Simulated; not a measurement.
# CH3BSi2: geometry relaxation

CH3BSi2, computed with RKS PBE-D4/def2-SVP.

Figures and captions count atoms from 1; the log counts them from 0 in places.

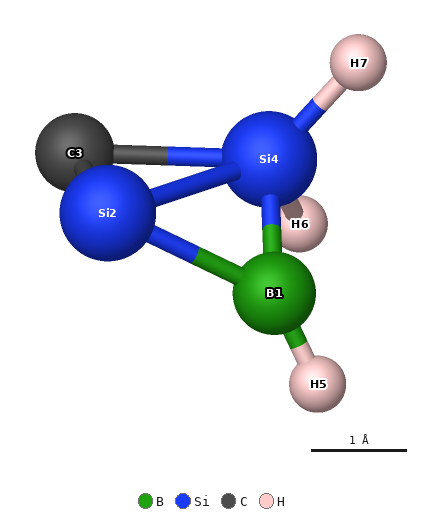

*The input geometry (ball-and-stick view, seen at a tilt; atoms are numbered from 1 in the order of the input).*

Bond lengths as drawn: B–H 1.08 Å, B–Si 1.66 to 2.05 Å, C–Si 1.61 to 2.05 Å, H–Si 1.45 to 1.61 Å and Si–Si 2.34 Å.

### Input
```yaml
crystal:
  periodic: [false, false, false]
  atoms:
    - {symbol: B, position_ang: [-0.184406, -0.134721, -1.053329]}
    - {symbol: Si, position_ang: [-0.042853, -1.866376, 0.025356]}
    - {symbol: C, position_ang: [-0.453750, -1.171902, 1.416322]}
    - {symbol: Si, position_ang: [0.384666, 0.402389, 0.414437]}
    - {symbol: H, position_ang: [-0.784856, 0.348099, -1.809648]}
    - {symbol: H, position_ang: [-0.685105, 1.596301, 0.586921]}
    - {symbol: H, position_ang: [1.766303, 0.826210, 0.419941]}
basis:
  gaussian: {orbitals: def2-SVP}
hamiltonian: {xc: pbe, dispersion: d4}
relax: {f_tol: 0.03, max_steps: 250}
```

Hardware: 2 threads of Arm Neoverse V1, 23 GiB of memory available, shared host.

Launch command:
```bash
dft run in.yaml --threads 2 --pin off --events-out ev --progress --plain --max-ram 4352MiB
```

### Log
```
Functional definition: PBE
  name "PBE"
  cite "Perdew, Burke & Ernzerhof, Phys. Rev. Lett. 77, 3865 (1996) doi:10.1103/PhysRevLett.77.3865"
  parent pbe
  parameter kappa = 0.804
  parameter beta = 0.06672455060314922
  exchange = pbe_x(kappa = kappa, mu = beta*pi^2/3)
  correlation = pbe_c(beta = beta)
878 factors; their error is unknown
mean field evaluation 1: about -17477.1509 eV, gradient 6.8e1 eV
mean field evaluation 2: about -17393.8820 eV, gradient 1.3e2 eV
mean field evaluation 4: about -17466.0807 eV, gradient 8.3e1 eV
mean field evaluation 8: about -17492.4381 eV, gradient 2.7e0 eV
mean field evaluation 16: about -17492.3899 eV, gradient 6.2e-3 eV
mean field -17492.38986782 eV, -642.8334708747 hartree, gradient 1.5e-5 eV, S^2 0.000000; 1 other end points of the search recorded, 0 dependent functions left out
the calculation of the forces begins
reference -17492.38989901 eV, -642.8334720210 hartree; 21, 21 occupied and 58, 58 virtual orbitals, 878 factors
relax step   1: F+E_penalty+E_count = -17492.59383738 eV  Δ(F+E_penalty+E_count) = +0.000e0 eV  max|allowed force component| = 7.992e0 eV/Å  Δτ_max = 0.0000 Å  (50 SCF iters, accepted)
these checks for a lower state are left out or cut short: starts, cluster_reference, orbital_swaps, neighbouring_geometries, increment
878 factors; their error is unknown
mean field evaluation 32: about -17494.1114 eV, gradient 2.1e-3 eV
mean field -17494.11141995 eV, -642.8967367484 hartree, gradient 1.4e-5 eV, S^2 0.000000; 0 other end points of the search recorded, 0 dependent functions left out
the calculation of the forces begins
reference -17494.11145132 eV, -642.8967379012 hartree; 21, 21 occupied and 58, 58 virtual orbitals, 878 factors
relax step   2: F+E_penalty+E_count = -17494.31395642 eV  Δ(F+E_penalty+E_count) = -1.720e0 eV  max|allowed force component| = 3.793e0 eV/Å  Δτ_max = 0.1987 Å  (32 SCF iters, accepted)
these checks for a lower state are left out or cut short: starts, cluster_reference, orbital_swaps, neighbouring_geometries, increment
878 factors; their error is unknown
mean field -17494.73305573 eV, -642.9195814420 hartree, gradient 1.9e-5 eV, S^2 0.000000; 0 other end points of the search recorded, 0 dependent functions left out
the calculation of the forces begins
reference -17494.73308751 eV, -642.9195826099 hartree; 21, 21 occupied and 58, 58 virtual orbitals, 878 factors
relax step   3: F+E_penalty+E_count = -17494.93393682 eV  Δ(F+E_penalty+E_count) = -6.200e-1 eV  max|allowed force component| = 1.140e0 eV/Å  Δτ_max = 0.1959 Å  (33 SCF iters, accepted)
these checks for a lower state are left out or cut short: starts, cluster_reference, orbital_swaps, neighbouring_geometries, increment
878 factors; their error is unknown
mean field -17494.69017418 eV, -642.9180055743 hartree, gradient 1.7e-5 eV, S^2 0.000000; 0 other end points of the search recorded, 0 dependent functions left out
the calculation of the forces begins
reference -17494.69020591 eV, -642.9180067402 hartree; 21, 21 occupied and 58, 58 virtual orbitals, 878 factors
relax step   4: F+E_penalty+E_count = -17494.89109243 eV  Δ(F+E_penalty+E_count) = +4.284e-2 eV  max|allowed force component| = 6.290e-1 eV/Å  Δτ_max = 0.2000 Å  (38 SCF iters, rejected (line search))
these checks for a lower state are left out or cut short: starts, cluster_reference, orbital_swaps, neighbouring_geometries, increment
878 factors; their error is unknown
mean field -17494.80821438 eV, -642.9223434715 hartree, gradient 1.1e-5 eV, S^2 0.000000; 0 other end points of the search recorded, 0 dependent functions left out
the calculation of the forces begins
reference -17494.80824621 eV, -642.9223446412 hartree; 21, 21 occupied and 58, 58 virtual orbitals, 878 factors
relax step   5: F+E_penalty+E_count = -17495.00847001 eV  Δ(F+E_penalty+E_count) = -7.453e-2 eV  max|allowed force component| = 2.851e-1 eV/Å  Δτ_max = 0.0793 Å  (32 SCF iters, accepted)
these checks for a lower state are left out or cut short: starts, cluster_reference, orbital_swaps, neighbouring_geometries, increment
878 factors; their error is unknown
mean field -17494.79984286 eV, -642.9220358240 hartree, gradient 7.1e-6 eV, S^2 0.000000; 0 other end points of the search recorded, 0 dependent functions left out
the calculation of the forces begins
reference -17494.79987478 eV, -642.9220369970 hartree; 21, 21 occupied and 58, 58 virtual orbitals, 878 factors
relax step   6: F+E_penalty+E_count = -17494.99965106 eV  Δ(F+E_penalty+E_count) = +8.819e-3 eV  max|allowed force component| = 2.499e-1 eV/Å  Δτ_max = 0.0943 Å  (32 SCF iters, rejected (line search))
these checks for a lower state are left out or cut short: starts, cluster_reference, orbital_swaps, neighbouring_geometries, increment
878 factors; their error is unknown
mean field evaluation 64: about -17494.8620 eV, gradient 2.5e0 eV
mean field -17494.82168723 eV, -642.9228385895 hartree, gradient 1.7e-5 eV, S^2 0.000000; 0 other end points of the search recorded, 0 dependent functions left out
the calculation of the forces begins
reference -17494.82171914 eV, -642.9228397623 hartree; 21, 21 occupied and 58, 58 virtual orbitals, 878 factors
relax step   7: F+E_penalty+E_count = -17495.02170593 eV  Δ(F+E_penalty+E_count) = -1.324e-2 eV  max|allowed force component| = 1.094e-1 eV/Å  Δτ_max = 0.0463 Å  (32 SCF iters, accepted)
these checks for a lower state are left out or cut short: starts, cluster_reference, orbital_swaps, neighbouring_geometries, increment
878 factors; their error is unknown
mean field -17494.82318497 eV, -642.9228936304 hartree, gradient 2.6e-5 eV, S^2 0.000000; 0 other end points of the search recorded, 0 dependent functions left out
the calculation of the forces begins
reference -17494.82321685 eV, -642.9228948021 hartree; 21, 21 occupied and 58, 58 virtual orbitals, 878 factors
relax step   8: F+E_penalty+E_count = -17495.02305874 eV  Δ(F+E_penalty+E_count) = -1.353e-3 eV  max|allowed force component| = 4.016e-2 eV/Å  Δτ_max = 0.0238 Å  (30 SCF iters, accepted)
these checks for a lower state are left out or cut short: starts, cluster_reference, orbital_swaps, neighbouring_geometries, increment
878 factors; their error is unknown
mean field -17494.82371715 eV, -642.9229131880 hartree, gradient 2.6e-5 eV, S^2 0.000000; 0 other end points of the search recorded, 0 dependent functions left out
the calculation of the forces begins
reference -17494.82374900 eV, -642.9229143582 hartree; 21, 21 occupied and 58, 58 virtual orbitals, 878 factors
relax step   9: F+E_penalty+E_count = -17495.02355165 eV  Δ(F+E_penalty+E_count) = -4.929e-4 eV  max|allowed force component| = 2.986e-2 eV/Å  Δτ_max = 0.0165 Å  (31 SCF iters, accepted)
878 factors; their error is unknown
mean field evaluation 96: about -17494.8961 eV, gradient 3.2e-1 eV
```

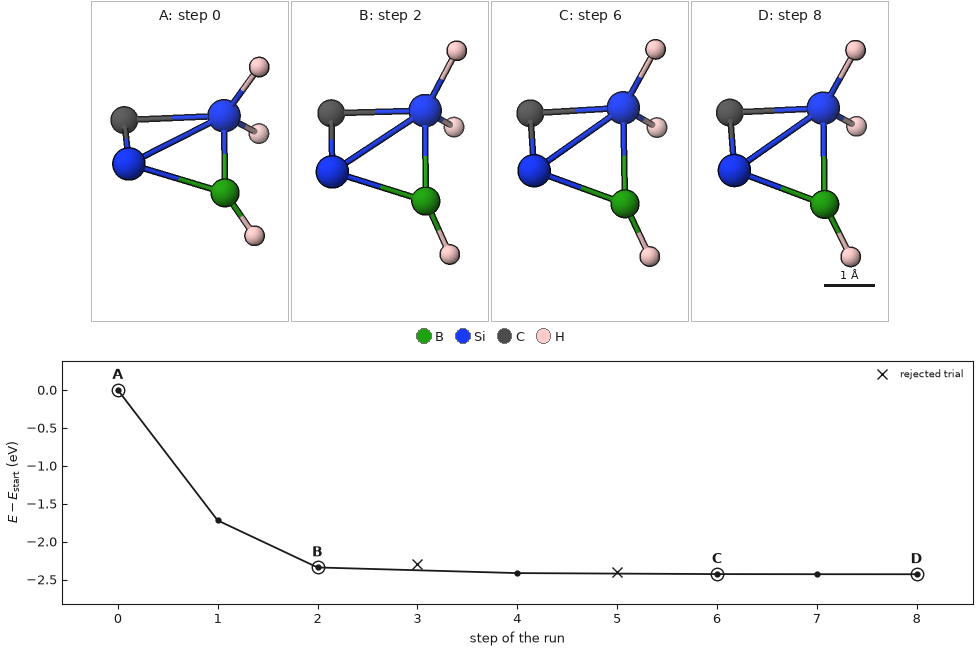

*Frames of the relaxation (ball-and-stick view, seen at a tilt) above the curves, on which the letters mark them (the first geometry is step 0 here and step 1 in the log).*

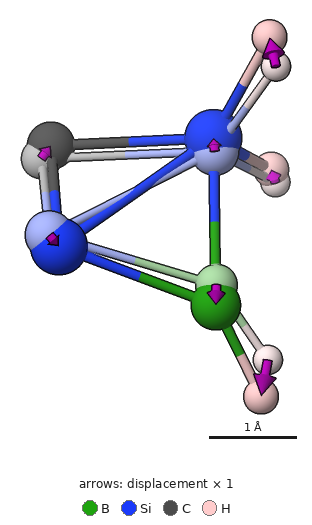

*Start (faint) and end (solid) with the displacements as pink arrows, at true length (ball-and-stick view, seen at a tilt). The two geometries are laid on each other by the best rigid fit.*

Over 8 geometry steps the energy falls by 2.430 eV. The largest force component goes from 8 to 0.03 eV/Å. The line search rejected the trial steps at points 3, 5 (counted from 0) and went back. H5 moves most after the best rigid fit: 0.44 Å. Largest moves by element: H 0.44 Å, B 0.24 Å, C 0.19 Å, Si 0.17 Å. Among the contacts that change: B1–Si4 1.663 → 2.062 Å, Si2–C3 1.608 → 1.789 Å, B1–H5 1.080 → 1.210 Å, C3–Si4 2.046 → 1.919 Å. Among the angles that change: B1–Si2–Si4 43.9° → 55.7°, B1–Si4–H7 115.2° → 124.3°, B1–Si4–Si2 58.5° → 51.5°. (Atoms are counted from 1 in the order of the input.)

```
mean field -17494.82371715 eV, -642.9229131880 hartree, gradient 2.5e-5 eV, S^2 0.000000; 1 other end points of the search recorded, 0 dependent functions left out
the calculation of the forces begins
reference -17494.82374900 eV, -642.9229143582 hartree; 21, 21 occupied and 58, 58 virtual orbitals, 878 factors
Total energy: -17495.02358350 eV, -642.9302581406 hartree
Atom 0 at    -0.284025    -0.219156    -1.261376 Å, force     0.002771     0.006882     0.011794 eV/Å
Atom 1 at    -0.105470    -1.790003    -0.113044 Å, force     0.000368    -0.015005    -0.020256 eV/Å
Atom 2 at    -0.339366    -1.037047     1.492890 Å, force    -0.009333    -0.002472     0.029863 eV/Å
Atom 3 at     0.456811     0.432113     0.549644 Å, force     0.000777     0.005110    -0.025447 eV/Å
Atom 4 at    -1.044091     0.174166    -2.116924 Å, force     0.000288    -0.001332    -0.003460 eV/Å
Atom 5 at    -0.552813     1.550720     0.678844 Å, force     0.007612    -0.000604     0.003744 eV/Å
Atom 6 at     1.868952     0.889207     0.769967 Å, force    -0.002483     0.007420     0.003763 eV/Å
Dipole moment:     0.127674    -0.007951    -0.419676 e Å
```

### Trajectory as extended XYZ (Å, eV, eV/Å), 9 frames, from step=1 to step=9
```
7
Properties=species:S:1:pos:R:3:forces:R:3 step=1 energy=-17492.59384
B    -0.1844   -0.1347   -1.0533   -0.9684  -4.5223  -4.6634
Si   -0.0429   -1.8664    0.0254    1.1383  -2.4548  -5.8137
C    -0.4537   -1.1719    1.4163   -1.0301   3.5858   4.9124
Si    0.3847    0.4024    0.4144    1.5196   2.7836   7.9922
H    -0.7849    0.3481   -1.8096   -2.4986   1.1112  -3.2182
H    -0.6851    1.5963    0.5869    0.7739  -0.9992   0.0954
H     1.7663    0.8262    0.4199    1.0653   0.4955   0.6952
7
Properties=species:S:1:pos:R:3:forces:R:3 step=2 energy=-17494.31396
B    -0.2030   -0.1666   -1.1300   -0.9686  -1.7189  -2.7723
Si   -0.0976   -1.8470   -0.0280    0.3873  -0.9945  -2.6156
C    -0.4155   -1.0828    1.4400   -0.2580   1.6959   2.1489
Si    0.4186    0.4234    0.4407    1.1830   1.0670   3.7930
H    -0.8991    0.2723   -1.9535   -0.7881   0.0560  -0.9644
H    -0.6311    1.5229    0.6587    0.2240  -0.2445   0.0339
H     1.8277    0.8778    0.5721    0.2203   0.1390   0.3764
7
Properties=species:S:1:pos:R:3:forces:R:3 step=3 energy=-17494.93394
B    -0.2428   -0.1809   -1.2155   -0.5442  -0.4045  -1.0485
Si   -0.1587   -1.8152   -0.0991    0.2471  -0.0021  -0.3165
C    -0.3363   -1.0206    1.4650   -0.1530   0.1972   0.3589
Si    0.4648    0.4361    0.4768    0.5671   0.1136   1.1399
H    -1.0130    0.1687   -2.0747   -0.0553   0.0208  -0.0967
H    -0.5798    1.5057    0.6922   -0.0185   0.0927  -0.0040
H     1.8658    0.9062    0.7552   -0.0432  -0.0178  -0.0331
7
Properties=species:S:1:pos:R:3:forces:R:3 step=4 energy=-17494.89109 accepted=F
B    -0.3088   -0.1778   -1.2306    0.4330  -0.4228   0.4080
Si    0.0310   -1.8065   -0.1078   -0.6290   0.1317  -0.2983
C    -0.5016   -0.9402    1.3863    0.5293  -0.3167  -0.0190
Si    0.5480    0.4207    0.5297   -0.4713   0.2748  -0.1253
H    -1.1596    0.1581   -2.0291    0.1089   0.0268   0.0797
H    -0.5449    1.4601    0.6022    0.0443   0.2314  -0.0750
H     1.9359    0.8854    0.8493   -0.0152   0.0748   0.0299
7
Properties=species:S:1:pos:R:3:forces:R:3 step=5 energy=-17495.00847
B    -0.2764   -0.1916   -1.2324   -0.0895  -0.2411  -0.2260
Si   -0.0827   -1.8170   -0.1214   -0.0422   0.2187   0.0056
C    -0.3874   -1.0187    1.4546    0.1162   0.0168  -0.0750
Si    0.4880    0.4261    0.5262   -0.0658   0.0368   0.2851
H    -1.0795    0.1629   -2.0679    0.0459   0.0279   0.0287
H    -0.5450    1.5329    0.6397    0.0321  -0.0364  -0.0057
H     1.8830    0.9054    0.8012    0.0033  -0.0227  -0.0128
7
Properties=species:S:1:pos:R:3:forces:R:3 step=6 energy=-17494.99965 accepted=F
B    -0.2617   -0.2160   -1.2472   -0.1579   0.0640  -0.1010
Si   -0.1073   -1.8071   -0.1277    0.1217   0.1815   0.1241
C    -0.3267   -1.0793    1.4936   -0.0959   0.0921   0.0557
Si    0.4312    0.4268    0.5986    0.2455  -0.1363  -0.2499
H    -1.0494    0.1936   -2.0726    0.0366  -0.0143  -0.0128
H    -0.5438    1.5899    0.6017   -0.0214  -0.1408   0.1012
H     1.8577    0.8920    0.7535   -0.1286  -0.0462   0.0828
7
Properties=species:S:1:pos:R:3:forces:R:3 step=7 energy=-17495.02171
B    -0.2768   -0.2092   -1.2524   -0.0369  -0.0579  -0.0322
Si   -0.1006   -1.8012   -0.1203    0.0207   0.1094   0.0543
C    -0.3501   -1.0313    1.4789   -0.0073  -0.0453  -0.0173
Si    0.4685    0.4286    0.5503   -0.0104  -0.0055  -0.0127
H    -1.0636    0.1743   -2.0888    0.0181   0.0174  -0.0050
H    -0.5528    1.5442    0.6444    0.0310  -0.0186   0.0146
H     1.8755    0.8946    0.7879   -0.0151   0.0005  -0.0018
7
Properties=species:S:1:pos:R:3:forces:R:3 step=8 energy=-17495.02306
B    -0.2795   -0.2185   -1.2596   -0.0127  -0.0092   0.0144
Si   -0.1035   -1.7970   -0.1165    0.0128   0.0402  -0.0052
C    -0.3450   -1.0368    1.4854   -0.0143  -0.0207   0.0358
Si    0.4599    0.4286    0.5511    0.0090   0.0250  -0.0362
H    -1.0528    0.1750   -2.1030    0.0038   0.0023  -0.0157
H    -0.5470    1.5528    0.6658   -0.0027  -0.0224   0.0022
H     1.8679    0.8959    0.7768    0.0040  -0.0152   0.0047
7
Properties=species:S:1:pos:R:3:forces:R:3 step=9 energy=-17495.02355
B    -0.2840   -0.2192   -1.2614    0.0028   0.0069   0.0118
Si   -0.1055   -1.7900   -0.1130    0.0004  -0.0150  -0.0203
C    -0.3394   -1.0370    1.4929   -0.0093  -0.0025   0.0299
Si    0.4568    0.4321    0.5496    0.0008   0.0051  -0.0254
H    -1.0441    0.1742   -2.1169    0.0003  -0.0013  -0.0035
H    -0.5528    1.5507    0.6788    0.0076  -0.0006   0.0037
H     1.8690    0.8892    0.7700   -0.0025   0.0074   0.0038
```

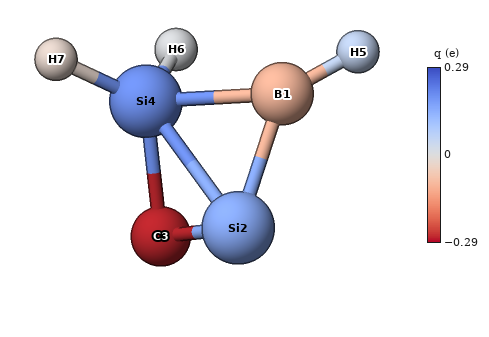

*Mulliken charges, as the colour of each atom (ball-and-stick view, seen at a tilt; atoms are numbered from 1 in the order of the input).*

By element: B −0.09, Si +0.14 to +0.19, C −0.27 and H −0.02 to +0.05 e.

### Key numbers

```csv
quantity,value
outcome,converged
total energy,−17495.0236 eV
mean-field energy,−17494.8237 eV
dispersion energy,−0.1998 eV
SCF solution under orbital rotations,stable
largest force (length of the vector) at the end,0.031 eV/Å
dipole moment,2.11 D
wall time,14 s (CPU time 25 s)
peak memory,0.14 GiB
```
